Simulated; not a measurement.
# ε₂ of MoS₂ by PBE, r²SCAN and LDA

MoS₂ in the hexagonal space group P6₃/mmc; a = 3.169 Å and c = 12.324 Å. The same cell was run with PBE, r²SCAN and LDA on 9 × 9 × 2 k-points, for independent particles. The plot shows ε₂ for a field across the optic axis.

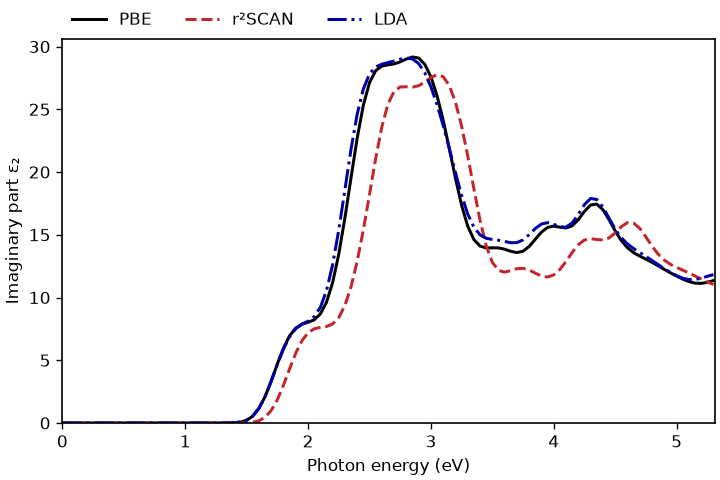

| functional | smallest vertical gap (eV) | ε∞, field across the optic axis | one peak of ε₂ (eV) |
| --- | --- | --- | --- |
| PBE | 1.65 | 16.19 | 2.9 |
| r²SCAN | 1.76 | 15.02 | 3.1 |
| LDA | 1.65 | 16.50 | 2.8 |

r²SCAN opens the widest vertical gap, 1.76 eV, 0.11 eV more than LDA, and has the lowest ε∞. Small bumps can be left over from the k-mesh. Local fields are left out. With PBE the smallest gap of all, 0.98 eV on the mesh, is indirect; the weak absorption that sets in there needs phonons and is missing here. All of these functionals as a rule give too small a gap.

Unless a measurement is named, the values are calculated.

Run times and hardware (SCF and optical response, MoS2, 6 atoms, k-mesh 8×8×2, dense mesh 9×9×2), all on 4 threads of Arm Neoverse V2, shared host:

| level | cutoff | wall time |
| --- | --- | --- |
| PBE | 420 eV | 55 s |
| LDA | 420 eV | 55 s |
| r2SCAN | 500 eV | 70 s |
